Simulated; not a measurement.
# ZrO₂: what strain does to the gap

ZrO₂ (space group Fm3̄m, No. 225), a = 5.111 Å. The plane perpendicular to [111] was stretched or squeezed and the cell left free along [111], as in a thin film on a substrate; bands by Quantum ESPRESSO with PBE. The gap is that between the band edges, searched over the whole zone.

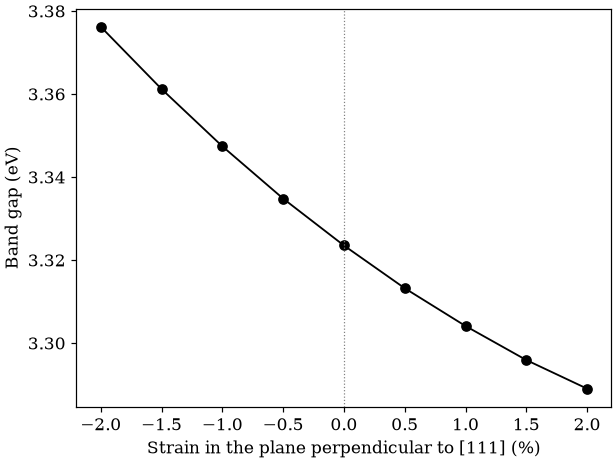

The gap is 3.32 eV without strain. At 0.5 % of compression it widens by 11 meV, at 0.5 % of stretching it narrows by 10 meV. PBE as a rule gives gaps that are too small; their change with strain is more reliable. The runs have no spin–orbit coupling. Pure ZrO₂ takes this form only at high temperature.

Unless a measurement is named, the values are calculated.

Measured cost of this study's runs, whether or not they are used above (Quantum ESPRESSO's pw.x, PBE, ZrO2, 3 atoms, cutoff 60 Ry), all on 4 MPI ranks of Intel Xeon Platinum 8259CL at 2.50GHz (Skylake/Cascade Lake), shared host:

| run | k-mesh | dense mesh | runs | wall time |
| --- | --- | --- | --- | --- |
| SCF | 6×6×6 | – | 3 | 6.3 to 10 s each |
| cell relaxation | 6×6×6 | – | 1 | 33 s |
| relaxation of atoms | 6×6×6 | – | 20 | 11 to 29 s each |
| states at fixed density | 10×10×10 | 10×10×10 | 1 | 12 s |
| bands at fixed density | – | – | 36 | 3.6 to 25 s each |
| states at fixed density | 12×12×12 | 12×12×12 | 8 | 18 s each |

Each time is that of one step. Some steps read the files of earlier runs, which need not all be listed here.

[This study's Quantum ESPRESSO runs used version 7.5.]
